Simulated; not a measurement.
# Vibrational spectrum of crystalline NaCl

NaCl, cubic, space group Fm3̄m (No. 225), a = 5.695 Å. The phonons were computed with PBE by density-functional perturbation theory on 4 × 4 × 4 wavevectors (a plane-wave cutoff of 420 eV and 8 × 8 × 8 k-points), at the computed lattice constants. The density of states beside it is slightly smoothed.

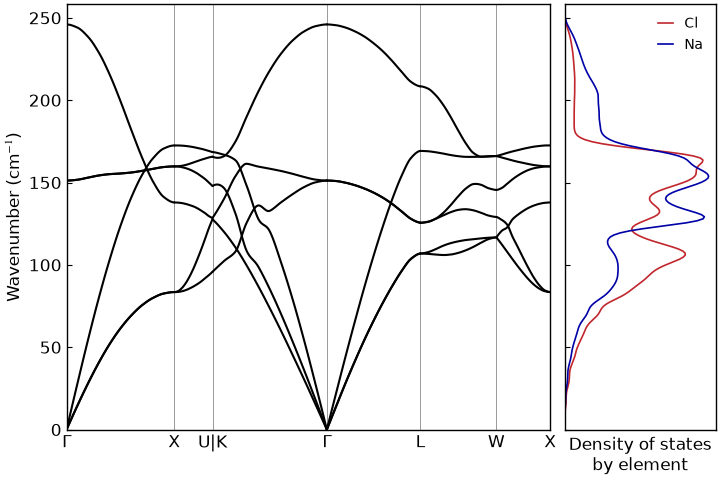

Six branches are drawn, three for each of the two atoms of the primitive cell. The top of the dispersion is 246 cm⁻¹, reached at Γ. Half of the modes lie below 138 cm⁻¹. At 300 K the thermal energy kT corresponds to 209 cm⁻¹; the harmonic heat capacity then reaches 96 % of the classical 3R per mole of atoms. The LO–TO splitting is included. It puts the highest mode at Γ, approached from X, at 246 cm⁻¹; without it all modes there would lie at 151 cm⁻¹ or below.

The run (DFPT phonons, PBE, NaCl, 2 atoms, k-mesh 8×8×8, cutoff 420 eV, q-mesh 4×4×4) took 50 s on 4 threads of Arm Neoverse V2, shared host.
